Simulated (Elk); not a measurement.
# TaC: what the settings do to the optical spectrum

Settings are changed, step by step, from a base run on TaC. The cell comes from an older database entry, whose edges can differ from later determinations, mostly by under a per cent.

Calculated with Elk 11.2.3 (patched build); DFT, LDA, all-electron APW+lo, Dirac cores, scalar-relativistic bands, independent-particle optical response without local fields.

The database entry behind the starting cell differs from later determinations by our own check (0.1 to 0.3 % short, probably kX units), so it need not match the best structure at ambient conditions.

### 1. The starting structure

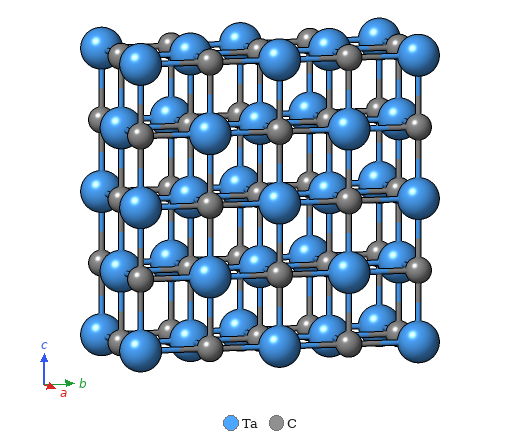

Start, viewed slightly off an axis; tantalum blue, carbon grey. 1×2×2 cells are drawn. This picture shows the conventional cell, with its axes. Some periodic images of atoms are drawn too.

### 2. Ground state

First the ground state: is it a metal or has it a gap?

This step: DFT, LDA, all-electron APW+lo, Dirac cores, scalar-relativistic bands, ground state (Elk 11.2.3 (patched build)).

The input, elk.in:

```
tasks
  0
  120

xctype
  3

nempty
  12

lorbcnd
  .true.

rgkmax
  7.0

swidth
  0.0018375

maxscl
  100

epsengy
  1e-05

sppath
  './'

avec
  0.000000000000 4.200861175043 4.200861175043
  4.200861175043 0.000000000000 4.200861175043
  4.200861175043 4.200861175043 0.000000000000

atoms
  2
  'Ta.in'
  1
  0.000000000000 0.000000000000 0.000000000000   0.000 0.000 0.000
  'C.in'
  1
  0.500000000000 0.500000000000 0.500000000000   0.000 0.000 0.000

ngridk
  12 12 12
```

Run with:

```sh
> OMP_NUM_THREADS=4 elk
```

Numbers of over 12 decimals in the logs are rounded to 6 here.

The log of the run:

```text
┌─────────────────────────┐
│ Elk code version 11.2.3 │
└─────────────────────────┘

All units are atomic (Hartree, Bohr, etc.)

┌─────────────────────────────────────────────────┐
│ Ground-state run starting from atomic densities │
└─────────────────────────────────────────────────┘

Lattice vectors :
   0.000000000       4.200861175       4.200861175
   4.200861175       0.000000000       4.200861175
   4.200861175       4.200861175       0.000000000

Reciprocal lattice vectors :
 -0.7478449115      0.7478449115      0.7478449115
[...]
Charges :
 core                        :    48.00000000
 valence                     :    31.00000000
 interstitial                :    2.998679195
 muffin-tins (core leakage)
  species : 1 (Ta)
   atom 1                    :    71.15478922     ( -0.3422028399E-05)
  species : 2 (C)
   atom 1                    :    4.846531589     (  0.1470749204E-04)
 total in muffin-tins        :    76.00132080
 total calculated charge     :    78.99989277
 total charge                :    79.00000000
 error                       :   0.1072302632E-03

┌──────────────────────────────┐
│ Self-consistent loop stopped │
└──────────────────────────────┘

Wrote STATE.OUT
[key lines of the parts left out:]
total energy                :     -15654.766680389
```

Elapsed: 10 s, on 4 threads of Arm Neoverse V1, shared host; peak memory 0.07 GiB.

Numbers from this step:

```
total energy           : -15655 Ha
Fermi energy           : 14.17 eV
DOS at the Fermi level : 0.9695 states/eV/cell
```

There are states at the Fermi level within the smearing, so the occupations stay smeared and the carriers get a Drude term.

### 3. Independent particles

With the density converged, the vertical transitions are summed over the zone.

This step: DFT, LDA, all-electron APW+lo, Dirac cores, scalar-relativistic bands, independent-particle optical response without local fields (Elk 11.2.3 (patched build)).

elk.in: that of step 2 with these lines changed.

```diff
@@ -1,4 +1,9 @@
 tasks
-  0
-  120
+  121
+
+optcomp
+  1 1
+
+intraband
+  .true.
 
@@ -17,9 +22,7 @@
 swidth
-  0.0018375
+  0.0055124
 
-maxscl
-  100
-
-epsengy
-  1e-05
+wplot
+  400 100 0
+  0.0 0.58799
```

Run with:

```sh
> OMP_NUM_THREADS=4 elk
```

The log of the run:

```text
┌─────────────────────────────────┐
│ Elk code version 11.2.3 started │
└─────────────────────────────────┘

┌────────────────────┐
│ Current task : 121 │
└────────────────────┘
Info(checkmt): changed muffin-tin radius of species 1 (Ta) from   2.8000 to   2.5266
Info(checkmt): changed muffin-tin radius of species 2 (C) from   1.8000 to   1.6243

Info(dielectric):
 dielectric tensor written to EPSILON_ij.OUT
 optical conductivity written to SIGMA_ij.OUT
 plasma frequency written to PLASMA_ij.OUT
 for components
  i = 1, j = 1

┌──────────────────┐
│ Elk code stopped │
└──────────────────┘
```

Elapsed: 2.5 s, on 4 threads; peak memory 0.02 GiB.

Read-outs, printed or worked out from the files:

| Property | Result |
| --- | --- |
| Drude plasma energy, first axis | 8.386 eV |

The Im ε, E ∥ x has structure finer than the step of the table below, so its rows give means over 1 eV, whole bins alone (the curve runs from 0.32 to 16.0 eV). Peaks (eV: height): 1.7: 13.4, 4.7: 15.7, 5.3: 16.0.

Sum at mesh points, not converged in k. Im ε, E ∥ x against photon energy; means over each step:

| photon energy (eV) | Im ε, E ∥ x |
| --- | --- |
| 1 | 25.4 |
| 2 | 9.98 |
| 3 | 7.24 |
| 4 | 11.0 |
| 5 | 14.2 |
| 6 | 10.0 |
| 7 | 9.16 |
| 8 | 7.29 |
| 9 | 6.89 |
| 10 | 5.12 |
| 11 | 4.14 |
| 12 | 5.07 |
| 13 | 3.28 |
| 14 | 2.38 |
| 15 | 1.80 |

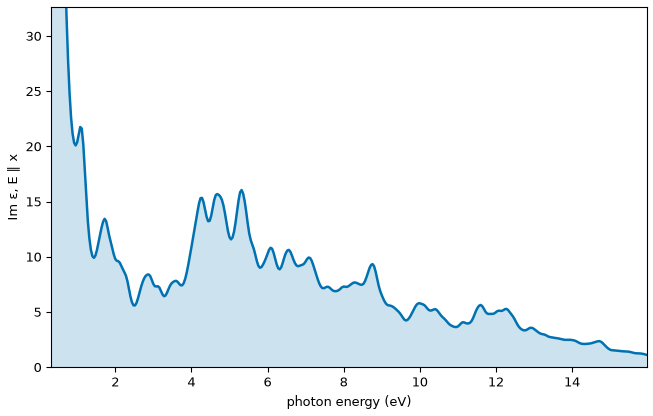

Im ε, E ∥ x, plotted against photon energy. Below 1 eV the curve runs off the scale.

### 4. Ground state with PBE

The potential changes, so the ground state is converged anew from the last density.

This step: DFT, PBE, all-electron APW+lo, Dirac cores, scalar-relativistic bands, ground state (Elk 11.2.3 (patched build)).

elk.in: that of step 3 with these lines changed.

```diff
@@ -1,12 +1,7 @@
 tasks
-  121
-
-optcomp
-  1 1
-
-intraband
-  .true.
+  1
+  120
 
 xctype
-  3
+  20
 
@@ -22,7 +17,9 @@
 swidth
-  0.0055124
+  0.0018375
 
-wplot
-  400 100 0
-  0.0 0.58799
+maxscl
+  100
+
+epsengy
+  1e-05
```

Run with:

```sh
> OMP_NUM_THREADS=4 elk
```

The log of the run:

```text
ar             :     -1520.6638333590
 electron-nuclear            :     -36089.868622831
 Hartree                     :      4704.6658021195
 Madelung                    :     -19549.990061484
 xc potential                :     -419.06473226147
 exchange                    :     -318.31028526326
 correlation                 :     -4.653837
 electron entropic           :    -0.27725463504372E-03
 total energy                :     -15661.287055787

Density of states at Fermi energy :    26.38362195
 (states/Hartree/unit cell)

[...]
Charges :
 core                        :    48.00000000
 valence                     :    31.00000000
 interstitial                :    3.018359726
 muffin-tins (core leakage)
  species : 1 (Ta)
   atom 1                    :    71.11915451     (  0.1180319643E-05)
  species : 2 (C)
   atom 1                    :    4.862485768     (  0.1717837781E-04)
 total in muffin-tins        :    75.98164027
 total calculated charge     :    78.99987701
 total charge                :    79.00000000
 error                       :   0.1229871610E-03

┌──────────────────────────────┐
│ Self-consistent loop stopped │
└──────────────────────────────┘

Wrote STATE.OUT
[key lines of the parts left out:]
total energy                :     -15664.261191694
```

Elapsed: 14 s, on 4 threads; peak memory 0.08 GiB.

Read-outs, printed or worked out from the files:

- total energy: -15664 Ha
- Fermi energy: 14.53 eV
- DOS at the Fermi level: 0.9699 states/eV/cell

### 5. Functional PBE

The cell stays as it is, so only the potential changes with the functional.

This step: DFT, PBE, all-electron APW+lo, Dirac cores, scalar-relativistic bands, independent-particle optical response without local fields (Elk 11.2.3 (patched build)).

elk.in: that of step 4 with these lines changed.

```diff
@@ -1,4 +1,9 @@
 tasks
-  1
-  120
+  121
+
+optcomp
+  1 1
+
+intraband
+  .true.
 
@@ -17,9 +22,7 @@
 swidth
-  0.0018375
+  0.0055124
 
-maxscl
-  100
-
-epsengy
-  1e-05
+wplot
+  400 100 0
+  0.0 0.58799
```

Run with:

```sh
> OMP_NUM_THREADS=4 elk
```

The log of the run:

```text
┌─────────────────────────────────┐
│ Elk code version 11.2.3 started │
└─────────────────────────────────┘

Info(readinput): the functional depends on the density's gradient
 muffin-tin radial points multiplied by    2.00000
 (not where nrmtscf is given)

┌────────────────────┐
│ Current task : 121 │
└────────────────────┘
Info(checkmt): changed muffin-tin radius of species 1 (Ta) from   2.8000 to   2.5266
Info(checkmt): changed muffin-tin radius of species 2 (C) from   1.8000 to   1.6243

Info(dielectric):
 dielectric tensor written to EPSILON_ij.OUT
 optical conductivity written to SIGMA_ij.OUT
 plasma frequency written to PLASMA_ij.OUT
 for components
  i = 1, j = 1

┌──────────────────┐
│ Elk code stopped │
└──────────────────┘
```

Elapsed: 2.7 s, on 4 threads; peak memory 0.02 GiB; 11 s of CPU time.

Numbers from this step:

- Drude plasma energy, first axis: 8.442 eV

The Im ε has structure finer than the step of the table below, so its rows give means over 0.5 eV, whole bins alone (the curve runs from 0.32 to 16.0 eV). Peaks (eV: height): base run 1.72: 13.4, 4.68: 15.7, 5.32: 16.0; functional PBE 1.68: 14.4, 2.84: 8.62, 4.72: 15.3, 5.36: 15.6.

The runs together. The Im ε by photon energy; means over each step:

| photon energy (eV) | base run | functional PBE |
| --- | --- | --- |
| 1.0 | 21.2 | 20.5 |
| 1.5 | 11.7 | 12.7 |
| 2.0 | 10.4 | 9.86 |
| 2.5 | 6.79 | 6.32 |
| 3.0 | 7.67 | 7.42 |
| 3.5 | 7.31 | 7.14 |
| 4.0 | 11.0 | 9.69 |
| 4.5 | 14.6 | 14.4 |
| 5.0 | 13.4 | 13.2 |
| 5.5 | 12.9 | 13.1 |
| 6.0 | 9.87 | 9.70 |
| 6.5 | 9.78 | 9.70 |
| 7.0 | 9.43 | 9.24 |
| 7.5 | 7.40 | 7.70 |
| 8.0 | 7.22 | 7.11 |
| 8.5 | 8.00 | 7.41 |
| 9.0 | 6.95 | 7.58 |
| 9.5 | 4.83 | 4.96 |
| 10.0 | 5.45 | 5.31 |
| 10.5 | 4.81 | 5.00 |
| 11.0 | 3.85 | 3.93 |
| 11.5 | 4.90 | 4.74 |
| 12.0 | 4.99 | 5.11 |
| 12.5 | 4.28 | 4.49 |
| 13.0 | 3.32 | 3.18 |
| 13.5 | 2.71 | 2.83 |
| 14.0 | 2.40 | 2.25 |
| 14.5 | 2.20 | 2.15 |
| 15.0 | 1.73 | 1.84 |
| 15.5 | 1.37 | 1.51 |

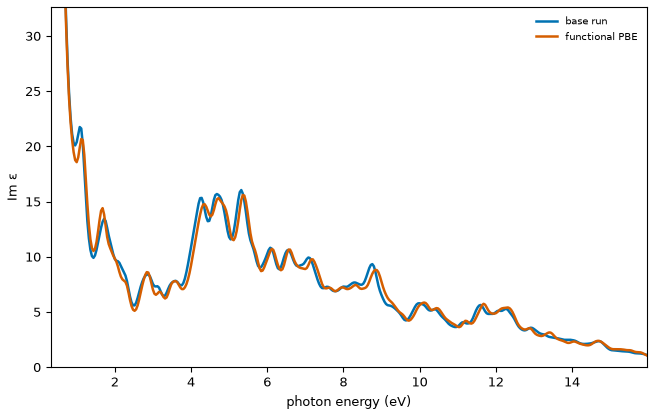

Im ε, plotted against photon energy. Below 1 eV the curve runs off the scale.

The Drude plasma energy along the first axis goes from 8.39 to 8.44 eV, at 1.3 times the base run's time with the bands' step included (this step alone took 2.7 s, against 2.5 s).

### 6. Ground state with TB-mBJ

This step: DFT, mBJ, all-electron APW+lo, Dirac cores, scalar-relativistic bands, ground state (Elk 11.2.3 (patched build)).

elk.in: that of step 5 with these lines changed.

```diff
@@ -1,12 +1,10 @@
 tasks
-  121
-
-optcomp
-  1 1
-
-intraband
-  .true.
+  1
+  120
 
 xctype
-  20
+  100 208 12
+
+metagga
+  .true.
 
@@ -22,7 +20,9 @@
 swidth
-  0.0055124
+  0.0018375
 
-wplot
-  400 100 0
-  0.0 0.58799
+maxscl
+  100
+
+epsengy
+  1e-05
```

Run with:

```sh
> OMP_NUM_THREADS=4 elk
```

The log of the run:

```text
748228208
 Madelung                    :     -19558.111473198
 xc potential                :     -429.33468730730
 exchange                    :      0.000000
 correlation                 :      0.000000
 electron entropic           :    -0.27542544137005E-03
 total energy                :     -15334.594308030

Density of states at Fermi energy :    26.39995127
 (states/Hartree/unit cell)

Estimated indirect band gap :   0.2431537352E-03
 from k-point 55 to k-point 68
Estimated direct band gap   :   0.3180180147E-01
 at k-point 2

[...]
valence                     :    31.00000000
 interstitial                :    3.055596013
 muffin-tins (core leakage)
  species : 1 (Ta)
   atom 1                    :    71.05742253     (  0.1343434562E-05)
  species : 2 (C)
   atom 1                    :    4.886981458     (  0.1472025707E-04)
 total in muffin-tins        :    75.94440399
 total calculated charge     :    78.99995953
 total charge                :    79.00000000
 error                       :   0.4046949203E-04

Tran-Blaha '09 constant c :    1.215659760

┌──────────────────────────────┐
│ Self-consistent loop stopped │
└──────────────────────────────┘

Wrote STATE.OUT
[key lines of the parts left out:]
total energy                :     -15340.914883734
```

Wall time 51 s (4 threads); peak memory 0.17 GiB; 2.7 min of CPU time.

Read-outs, printed or worked out from the files:

```
Fermi energy           : 14.94 eV
DOS at the Fermi level : 0.9459 states/eV/cell
```

### 7. Functional TB-mBJ

TB-mBJ opens gaps towards measured values at semilocal cost, and tends to narrow the bands.

This step: DFT, mBJ, all-electron APW+lo, Dirac cores, scalar-relativistic bands, independent-particle optical response without local fields (Elk 11.2.3 (patched build)).

elk.in: that of step 6 with these lines changed.

```diff
@@ -1,4 +1,9 @@
 tasks
-  1
-  120
+  121
+
+optcomp
+  1 1
+
+intraband
+  .true.
 
@@ -20,9 +25,7 @@
 swidth
-  0.0018375
+  0.0055124
 
-maxscl
-  100
-
-epsengy
-  1e-05
+wplot
+  400 100 0
+  0.0 0.58799
```

Run with:

```sh
> OMP_NUM_THREADS=4 elk
```

The log of the run:

```text
┌─────────────────────────────────┐
│ Elk code version 11.2.3 started │
└─────────────────────────────────┘

Info(readinput): parameters set by metagga option
 lmaxi : 2
 gmaxvr :    16.00000000
 nrmtscf :    3.000000000
 msmgmt : 4
 epspot :    1000000.000
 epsengy :   0.1000000000E-05
 rminall :   0.1000000000E-04

┌────────────────────┐
│ Current task : 121 │
└────────────────────┘
Info(checkmt): changed muffin-tin radius of species 1 (Ta) from   2.8000 to   2.5266
Info(checkmt): changed muffin-tin radius of species 2 (C) from   1.8000 to   1.6243

Info(dielectric):
 dielectric tensor written to EPSILON_ij.OUT
 optical conductivity written to SIGMA_ij.OUT
 plasma frequency written to PLASMA_ij.OUT
 for components
  i = 1, j = 1

┌──────────────────┐
│ Elk code stopped │
└──────────────────┘
```

Run time: 2.9 s. Hardware: 4 threads; peak memory 0.03 GiB.

Numbers from this step:

| Quantity | Value |
| --- | --- |
| Drude plasma energy, first axis | 8.667 eV |

TB-mBJ gaps from this build of Elk lie 0.1 to 0.25 eV off published all-electron values in test cases.

The Im ε has structure finer than the step of the table below, so its rows give means over 1 eV, whole bins alone (the curve runs from 0.32 to 16.0 eV). Peaks (eV: height): base run 1.7: 13.4, 4.7: 15.7, 5.3: 16.0; functional TB-mBJ 4.6: 14.6, 5.5: 12.8, 6.8: 9.88, 7.5: 10.0, 9.1: 9.07, 10.4: 6.05.

The runs together. Im ε against photon energy; means over each step:

| photon energy (eV) | base run | functional TB-mBJ |
| --- | --- | --- |
| 1 | 25.4 | 28.0 |
| 2 | 9.98 | 8.73 |
| 3 | 7.24 | 6.36 |
| 4 | 11.0 | 9.35 |
| 5 | 14.2 | 12.5 |
| 6 | 10.0 | 9.60 |
| 7 | 9.16 | 9.02 |
| 8 | 7.29 | 7.50 |
| 9 | 6.89 | 7.57 |
| 10 | 5.12 | 5.02 |
| 11 | 4.14 | 4.38 |
| 12 | 5.07 | 4.64 |
| 13 | 3.28 | 3.54 |
| 14 | 2.38 | 2.35 |
| 15 | 1.80 | 2.02 |

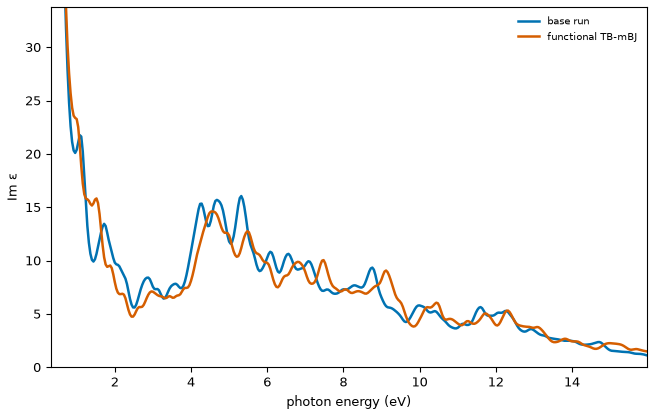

Im ε against photon energy. Below 1 eV the curve runs off the scale.

The Drude plasma energy along the first axis goes from 8.39 to 8.67 eV, at 4.2 times the base run's time with the bands' step included (this step alone took 2.9 s, against 2.5 s).

(Continued in part 2 of 2.)

[Machine, clock and banner lines and Python warnings are left out of the logs.]

[Logs are printed without paths, hosts, clocks, repeated set-up lines and the standing remarks that a program may print on its own settings, such as how far it seeks lower states.]

[Hosts, paths, dates, database ids (printed as entryN), source tags and the programs' standing remarks are cut or masked in the printed files.]
